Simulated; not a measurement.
# Bands by layer and vacuum level of the (100) face of CsCl-type TiAu (10-atom slab), part 3 of 4

Wanted: the bands by layer, the work function or ionisation potential, and valence spectra of the (100) face of CsCl-type TiAu (10-atom slab). Spin–orbit coupling is left out of the bands unless a step names it.

DFT, LDA, plane-wave PAW, default files, scalar-relativistic.

So far, work function, upper face (eV): step 3 (relaxation) 5.29.

## Step 4: Layer-resolved bands, DOS and potential (continued)

Peaks of A(k,E) at the labelled points: for each region the eleven nearest the zero at most, each over 6 % of that point's highest, and the highest may be left out; weight and spread sum the levels within three half widths or 0.3 eV, so near peaks share levels. Peaks of the spectral function, the first 40 of 116 rows:

| point | weight on | E (eV) | A (1/eV) | weight near the peak | rms spread of levels (eV) |
| --- | --- | --- | --- | --- | --- |
| M | total | -4.14 | 3.359 | 1 | 0 |
| M | total | -3.48 | 8.28 | 6 | 0.157 |
| M | total | -2.02 | 9.527 | 8 | 0.236 |
| M | total | -1.68 | 8.086 | 8 | 0.277 |
| M | total | -1.32 | 6.326 | 5 | 0.181 |
| M | total | -0.86 | 5.323 | 4 | 0.223 |
| M | total | 0.36 | 5.577 | 3 | 0.107 |
| M | total | 0.86 | 4.267 | 5 | 0.252 |
| M | top | -5.4 | 2.699 | 1.553 | 0.174 |
| M | top | -4.78 | 4.079 | 2.025 | 0.093 |
| M | top | -4.14 | 0.923 | 0.273 | 0 |
| M | top | -3.12 | 2.596 | 1.304 | 0.067 |
| M | top | -2.16 | 1.882 | 0.922 | 0.09 |
| M | top | -1.7 | 0.932 | 0.702 | 0.265 |
| M | top | -1.3 | 0.913 | 0.735 | 0.306 |
| M | top | -0.86 | 0.509 | 0.466 | 0.207 |
| M | top | 0.34 | 3.426 | 1.608 | 0.043 |
| M | middle | -5.26 | 2.902 | 1.999 | 0.211 |
| M | middle | -4.12 | 0.925 | 0.253 | 0 |
| M | middle | -3.52 | 3.736 | 2.009 | 0.105 |
| M | middle | -2.48 | 2.163 | 1.191 | 0.129 |
| M | middle | -2.02 | 3.559 | 2.289 | 0.19 |
| M | middle | -1.3 | 1.641 | 1.739 | 0.336 |
| M | middle | -0.86 | 1.972 | 1.341 | 0.219 |
| M | middle | 0.56 | 1.182 | 0.646 | 0.137 |
| M | bottom | -5.9 | 1.943 | 1.263 | 0.182 |
| M | bottom | -5.42 | 3.282 | 2.077 | 0.172 |
| M | bottom | -4.14 | 0.73 | 0.26 | 0 |
| M | bottom | -3.3 | 2.307 | 1.047 | 0.016 |
| M | bottom | -1.98 | 1.524 | 1.701 | 0.187 |
| M | bottom | -1.6 | 2.777 | 2.299 | 0.242 |
| M | bottom | -1.32 | 2.032 | 1.828 | 0.157 |
| M | bottom | -0.86 | 1.375 | 1.126 | 0.222 |
| Γ | total | -6.56 | 6.535 | 5 | 0.213 |
| Γ | total | -6.34 | 6.685 | 6 | 0.234 |
| Γ | total | -6 | 7.197 | 6 | 0.252 |
| Γ | total | -5.6 | 6.002 | 5 | 0.205 |
| Γ | total | -4.52 | 14.24 | 11 | 0.199 |
| Γ | total | -4.02 | 10.45 | 8 | 0.205 |
| Γ | total | -1.98 | 2.519 | 1 | 0 |

The DOS has structure finer than the step of the table below, so its rows give means over 1 eV, whole bins alone (the curve runs from -10.8 to 0.725 eV). Peaks (eV: height): total -5.2: 25.0, 0.0: 20.0; Au 5d -5.2: 21.9; Ti 3d 0.1: 16.4; Au 6s -6.8: 1.84, -5.0: 0.776, -3.7: 0.821, -2.8: 1.01; Ti 4s -6.2: 1.03, -3.7: 0.649, -1.1: 1.06, -0.7: 0.976.

* holds the states left over by the projection beside any projected weight of its own, shared among the starred shells. The DOS by E, zero at the Fermi level; means over each step; values in states/eV/cell:

| E (eV) | total | Au 5d | Ti 3d | Au 6s | Ti 4s | Ti 4p* | Au 6p* |
| --- | --- | --- | --- | --- | --- | --- | --- |
| -10 | 0 | 0 | 0 | 0 | 0 | 0 | 0 |
| -9 | 0.157 | 0.00111 | 4.3e-4 | 0.0668 | 0.0868 | 8.8e-4 | 6.1e-4 |
| -8 | 0.820 | 0.0376 | 0.00936 | 0.372 | 0.387 | 0.00931 | 0.00492 |
| -7 | 3.94 | 1.66 | 0.298 | 1.23 | 0.693 | 0.0395 | 0.0149 |
| -6 | 16.0 | 12.8 | 1.29 | 1.10 | 0.745 | 0.0888 | 0.0496 |
| -5 | 23.3 | 20.5 | 1.61 | 0.665 | 0.336 | 0.117 | 0.0807 |
| -4 | 10.7 | 8.70 | 0.692 | 0.676 | 0.433 | 0.0811 | 0.0760 |
| -3 | 3.64 | 1.78 | 0.602 | 0.730 | 0.414 | 0.0557 | 0.0554 |
| -2 | 3.42 | 0.855 | 1.24 | 0.662 | 0.428 | 0.114 | 0.119 |
| -1 | 6.11 | 0.693 | 3.59 | 0.283 | 0.824 | 0.352 | 0.363 |
| 0 | 16.1 | 1.14 | 13.0 | 0.251 | 0.434 | 0.631 | 0.641 |

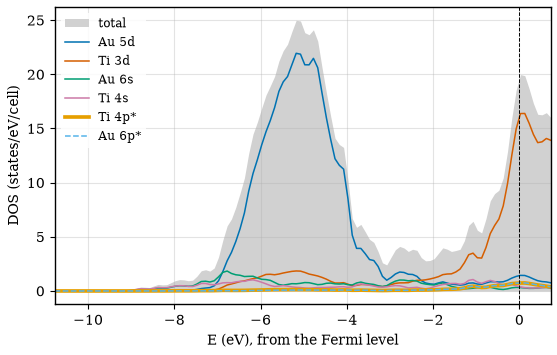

DOS against E.

Sums over each group's atoms; a table of it gives point samples, which can step over narrow peaks. DOS of the group against E, zero at the Fermi level; 7 of 14 lines; values in states/eV:

| E (eV) | other layers: Au 5d | other layers: Ti 3d | layer 1: Au 5d | layer 3: Au 5d | middle: Au 5d | layer 2: Ti 3d | middle: Ti 3d |
| --- | --- | --- | --- | --- | --- | --- | --- |
| -9 | 6.6e-5 | 1.4e-4 | 8.8e-5 | 1.4e-4 | 1.3e-4 | 4.2e-5 | 6.4e-5 |
| -8 | 0.00937 | 0.00400 | 0.00289 | 0.00918 | 0.0124 | 0.00188 | 0.00230 |
| -7 | 0.272 | 0.104 | 0.0460 | 0.269 | 0.413 | 0.0301 | 0.0607 |
| -6 | 5.23 | 0.728 | 0.801 | 3.66 | 3.41 | 0.274 | 0.343 |
| -5 | 10.2 | 0.929 | 3.66 | 3.65 | 3.74 | 0.487 | 0.296 |
| -4 | 2.06 | 0.320 | 4.62 | 1.14 | 0.741 | 0.207 | 0.101 |
| -3 | 0.372 | 0.312 | 0.532 | 0.182 | 0.232 | 0.127 | 0.124 |
| -2 | 0.162 | 0.613 | 0.208 | 0.180 | 0.139 | 0.287 | 0.289 |
| -1 | 0.302 | 2.07 | 0.101 | 0.136 | 0.128 | 0.461 | 0.658 |
| 0 | 0.575 | 9.75 | 0.222 | 0.282 | 0.292 | 3.08 | 2.56 |

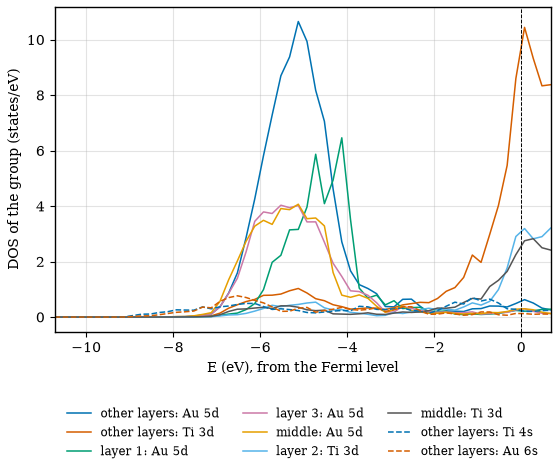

DOS of the group against E.

This run's widths, added to any smearing of the DOS itself: Gaussian 0.15 eV, Lorentzian 0.05 eV. Intensity against binding energy, zero at the Fermi level; values in % of the maximum within 13 eV:

| binding energy (eV) | 21.2 eV | 60 eV | 1486.7 eV | 8047.8 eV | 9251.7 eV |
| --- | --- | --- | --- | --- | --- |
| -1 | 0.245 | 0.175 | 0.0864 | 0.0860 | 0.0874 |
| 0 | 31.2 | 20.2 | 4.32 | 3.83 | 3.92 |
| 1 | 16.2 | 10.1 | 4.37 | 4.74 | 4.93 |
| 2 | 9.39 | 7.58 | 4.58 | 5.31 | 5.59 |
| 3 | 9.98 | 9.92 | 7.97 | 8.63 | 8.92 |
| 4 | 53.4 | 64.4 | 48.7 | 45.6 | 45.5 |
| 5 | 93.5 | 83.1 | 97.2 | 98.2 | 98.2 |
| 6 | 59.9 | 48.1 | 62.0 | 63.4 | 63.7 |
| 7 | 6.16 | 4.65 | 6.52 | 8.53 | 9.09 |
| 8 | 0.700 | 0.477 | 0.942 | 1.67 | 1.88 |
| 9 | 0.177 | 0.137 | 0.210 | 0.308 | 0.336 |
| 10 | 0.0850 | 0.0743 | 0.0832 | 0.0875 | 0.0889 |

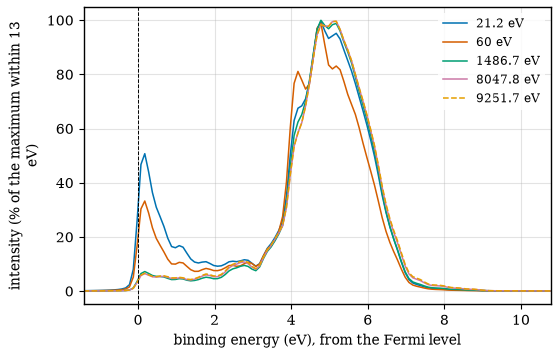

Intensity, plotted against binding energy.

Maxima picked by a test of local sharpness, so broad peaks and shoulders can be missing; peaks within 0.45 eV of a curve's cut are left out. Valence peaks, by row:

| photon energy (eV) | binding energy (eV) | height (% of the maximum within 13 eV) | main shell | its share (%) |
| --- | --- | --- | --- | --- |
| 21.2 | 5.15 | 95.27 | Au 5d | 91.5 |
| 21.2 | 4.75 | 100 | Au 5d | 92.86 |
| 21.2 | 2.8 | 11.62 | Au 5d | 69.55 |
| 21.2 | 1.75 | 10.92 | Ti 3d | 59.32 |
| 21.2 | 1.1 | 16.9 | Ti 3d | 76.99 |
| 21.2 | 0.15 | 51.69 | Ti 3d | 89 |
| 60 | 5.2 | 83.18 | Au 5d | 93.68 |
| 60 | 4.75 | 100 | Au 5d | 94.94 |
| 60 | 4.15 | 81.33 | Au 5d | 96.64 |
| 60 | 2.9 | 10.76 | Au 5d | 81.14 |
| 60 | 2.45 | 9.602 | Au 5d | 72.32 |
| 60 | 1.8 | 8.388 | Au 5d | 51.14 |
| 60 | 1.1 | 10.73 | Ti 3d | 71.22 |
| 60 | 0.15 | 33.83 | Ti 3d | 85.86 |
| 1487 | 5.15 | 99.1 | Au 5d | 99.11 |
| 1487 | 4.75 | 100 | Au 5d | 99.16 |
| 1487 | 2.75 | 9.488 | Au 5d | 89.62 |
| 1487 | 1.8 | 5.157 | Au 5d | 80.26 |
| 1487 | 1.1 | 4.635 | Au 5d | 74.93 |
| 1487 | 0.15 | 7.297 | Au 5d | 71.91 |
| 8048 | 5.15 | 100 | Au 5d | 98.14 |
| 8048 | 4.8 | 98.67 | Au 5d | 98.1 |
| 8048 | 2.75 | 10.8 | Au 5d | 76.14 |
| 8048 | 1.8 | 6.024 | Au 5d | 65.01 |
| 8048 | 0.15 | 6.515 | Au 5d | 78.83 |
| 9252 | 5.15 | 100 | Au 5d | 97.81 |
| 9252 | 4.8 | 98.57 | Au 5d | 97.76 |
| 9252 | 2.75 | 11.22 | Au 5d | 72.93 |
| 9252 | 1.8 | 6.35 | Au 5d | 61.29 |
| 9252 | 0.15 | 6.673 | Au 5d | 76.62 |

The planar mean, electrostatic potential oscillates, so the rows of the table below give means over windows of 2 Å about each position, cut where the curve ends. Its maxima inside the range that stand out by 2 % of the span (Å: eV): 7.8: -5.23, 9.5: -5.41, 11.0: -5.45, 12.8: -7.68, 14.0: -6.51, 15.8: -7.13, 16.9: -7.92, 18.8: -4.72, 26.6: 5.29. Its minima: 7.0: -8.41, 8.7: -11.1, 10.3: -8.58, 11.9: -11.5, 13.3: -8.88, 14.9: -11.5, 16.4: -8.95, 17.8: -11.5, 20.7: -11.5.

From the Fermi level. Planar mean, electrostatic potential against z; means over each step:

| z (Å) | planar mean, electrostatic potential (eV) |
| --- | --- |
| 0 | 4.32 |
| 2 | 4.09 |
| 4 | 3.95 |
| 6 | -1.35 |
| 8 | -8.33 |
| 10 | -7.17 |
| 12 | -9.11 |
| 14 | -8.75 |
| 16 | -8.62 |
| 18 | -8.63 |
| 20 | -9.43 |
| 22 | 0.199 |
| 24 | 5.26 |
| 26 | 5.28 |
| 28 | 4.91 |

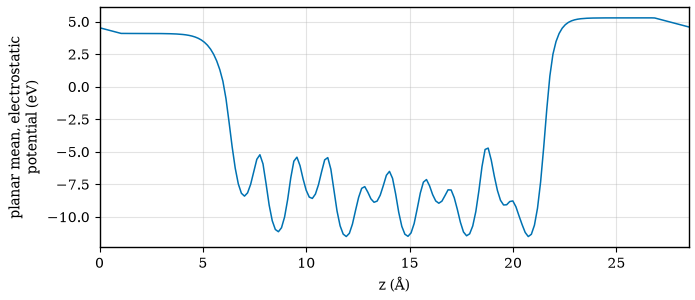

Planar mean, electrostatic potential, plotted against z.

The intensity has structure finer than the step of the table below, so its rows give means over 1 eV, whole bins alone (the curve runs from -10.8 to 1.43 eV). Peaks (eV: height): Au L-beta5 -5.1: 100.0; Ti L-alpha -5.2: 19.8, -0.2: 99.5.

Shapes are the site's partial DOS without matrix elements, which overweights lines from ligand s bands. The intensity by emission energy less the core level's binding energy, zero at the Fermi level; means over each step; values in % of the unpolarised maximum:

| emission energy less the core level's binding energy (eV) | Au L-beta5 | Ti L-alpha |
| --- | --- | --- |
| -10 | 26.5 | 0.139 |
| -9 | 37.0 | 0.224 |
| -8 | 52.4 | 0.553 |
| -7 | 72.7 | 4.21 |
| -6 | 91.8 | 14.7 |
| -5 | 99.1 | 17.8 |
| -4 | 89.9 | 9.09 |
| -3 | 71.2 | 8.27 |
| -2 | 53.0 | 16.0 |
| -1 | 38.9 | 43.0 |
| 0 | 28.7 | 57.1 |

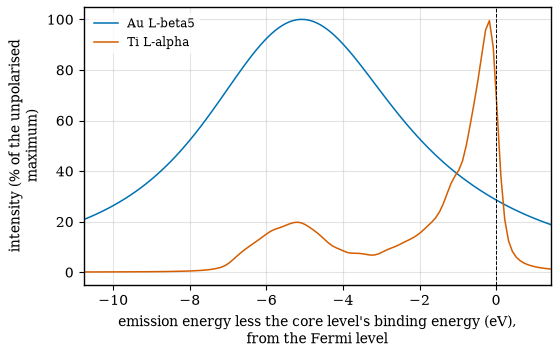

Intensity against emission energy less the core level's binding energy.

Sums over each group's atoms; left-over states aren't shared out by site. Site centres, by row:

| group | element | shell | occupied states | centre of occupied part (eV) | centre up to the window's top (eV) |
| --- | --- | --- | --- | --- | --- |
| layer 1 | Au | 6s | 1.247 | -3.958 | -3.731 |
| layer 1 | Au | 5d | 9.544 | -4.477 | -4.38 |
| layer 2 | Ti | 4s | 0.9112 | -4.523 | -4.328 |
| layer 2 | Ti | 3d | 2.96 | -2.199 | -1.057 |
| layer 3 | Au | 6s | 1.156 | -5.141 | -5.018 |
| layer 3 | Au | 5d | 9.498 | -5.048 | -4.966 |
| middle | Au | 6s | 1.141 | -5.209 | -5.027 |
| middle | Au | 5d | 9.476 | -5.127 | -5.034 |
| middle | Ti | 4s | 0.9048 | -4.667 | -4.523 |
| middle | Ti | 3d | 2.998 | -2.187 | -1.153 |
| other layers | Ti | 4s | 2.814 | -3.973 | -3.722 |
| other layers | Ti | 3d | 8.805 | -1.828 | -0.8538 |
| other layers | Au | 6s | 2.355 | -4.97 | -4.785 |
| other layers | Au | 5d | 18.99 | -4.961 | -4.872 |

Shapes are the site's partial DOS without matrix elements, which overweights lines from ligand s bands. Emission peaks, by row:

| line | energy (eV) | height (%) |
| --- | --- | --- |
| Au L-beta5 | -5.05 | 100 |
| Ti L-alpha | -5.2 | 19.8 |
| Ti L-alpha | -0.2 | 100 |

Recipe: projected DOS times atomic cross section and asymmetry factor (linear light, 10° from the polarisation), occupied states only, Fermi edge at 300 K, a Lorentzian width of 0.05 eV growing by 0 eV per eV of binding energy, and a resolution of 0.15 eV. Each atom is damped by exp[−depth/(λ cos θ)], θ = 0° from the normal, λ from the universal curve. Curves are cut 10 eV under the photon energy, above any shell that the free atom's threshold puts out of reach, or at the lower edge of the window: 10.8 eV at 21.2 eV, 10.8 eV at 60 eV, 10.8 eV at 1486.7 eV, 10.8 eV at 8047.8 eV and 10.8 eV at 9251.7 eV. A star in tables and legends marks shells that hold the states left over by the projection (2.6 % of the filled ones), a stand-in for orbitals that the files don't project on. Matrix elements of the solid and inelastic losses aren't modelled, nor non-dipole terms, which matter above 3 keV.

How the area divides among the shells (%):

| shell | 21.2 eV | 60 eV | 1486.7 eV | 8047.8 eV | 9251.7 eV |
| --- | --- | --- | --- | --- | --- |
| Au 6s | 0.4 | 0.1 | 1.7 | 5.6 | 6.7 |
| Au 5d | 76.3 | 83.6 | 96.4 | 92.7 | 91.5 |
| Ti 4s | 0.6 | 0.3 | 1.0 | 1.4 | 1.5 |
| Ti 3d | 22.3 | 16.0 | 0.8 | 0.0 | 0.0 |

Cross sections used, in Mb an electron:

| shell | 21.2 eV | 60 eV | 1486.7 eV | 8047.8 eV | 9251.7 eV |
| --- | --- | --- | --- | --- | --- |
| Au 6s | 0.081 | 0.010 | 2.8e-4 | 1.5e-5 | 1.1e-5 |
| Au 5d | 3.0 | 1.3 | 0.0024 | 3.9e-5 | 2.6e-5 |
| Ti 4s | 0.081 | 0.043 | 2.3e-4 | 4.7e-6 | 3.3e-6 |
| Ti 3d | 2.5 | 1.2 | 9.2e-5 | 7.8e-8 | 4.2e-8 |

Regions along c: top from 18.7 to 24.9 Å, middle from 11.7 to 16.1 Å, bottom from 3.0 to 9.4 Å.

States with weight above 0.08 nearest the zero at M of the zone, within the window kept, -8.0 to 1.0 eV (levels that the program groups as degenerate share a row):

| E (eV) | weight, total | weight, top | weight, middle | weight, bottom |
| --- | --- | --- | --- | --- |
| -2.17 | 1.00 | 0.70 | 0.15 | 0.01 |
| -2.01 | 2.00 | 0.10 | 1.15 | 0.08 |
| -2.00 | 1.00 | 0.01 | 0.18 | 0.39 |
| -1.70 | 2.00 | 0.27 | 0.36 | 0.37 |
| -1.58 | 1.00 | 0.00 | 0.04 | 0.84 |
| -1.30 | 2.00 | 0.32 | 0.54 | 0.62 |
| -0.85 | 2.00 | 0.14 | 0.81 | 0.51 |
| 0.34 | 2.00 | 1.55 | 0.12 | 0.01 |
| 0.56 | 1.00 | 0.06 | 0.45 | 0.13 |
| 0.84 | 1.00 | 0.15 | 0.08 | 0.46 |

States with weight above 0.08 nearest the zero at Γ of the zone, within the window kept, -8.0 to 1.0 eV (levels that the program groups as degenerate share a row):

| E (eV) | weight, total | weight, top | weight, middle | weight, bottom |
| --- | --- | --- | --- | --- |
| -0.47 | 1.00 | 0.22 | 0.17 | 0.31 |
| -0.21 | 1.00 | 0.32 | 0.19 | 0.34 |
| -0.12 | 1.00 | 0.33 | 0.17 | 0.33 |
| 0.04 | 1.00 | 0.16 | 0.09 | 0.53 |
| 0.08 | 1.00 | 0.28 | 0.16 | 0.14 |
| 0.14 | 1.00 | 0.01 | 0.55 | 0.24 |
| 0.17 | 2.00 | 0.17 | 1.00 | 0.10 |
| 0.27 | 1.00 | 0.03 | 0.17 | 0.25 |
| 0.39 | 1.00 | 0.11 | 0.46 | 0.02 |
| 0.49 | 2.00 | 0.46 | 0.20 | 0.46 |

The largest force component on a free atom is 0.028 eV/Å, so the atoms are at rest for these settings too. At the Fermi level the DOS is 19.66 states/eV a cell, and on the broadened curves Ti 3d holds 82 % of the total there.

Run time: 87 s on 4 threads of Arm Neoverse V1, shared host (SCF, states at listed k-points and DOS, LDA, TiAu, 10 atoms, k-mesh 12×12×1, cutoff 420 eV).

(Part 3 of 4 ends here.)

[Hosts, paths, dates, database ids (printed as entryN), source tags and the programs' standing remarks are cut or masked in the printed files.]

[Maps of the electrostatic potential energy from the program leave out the sawtooth potential of an applied field or a dipole correction, so their vacuum need not be flat; work functions include it.]
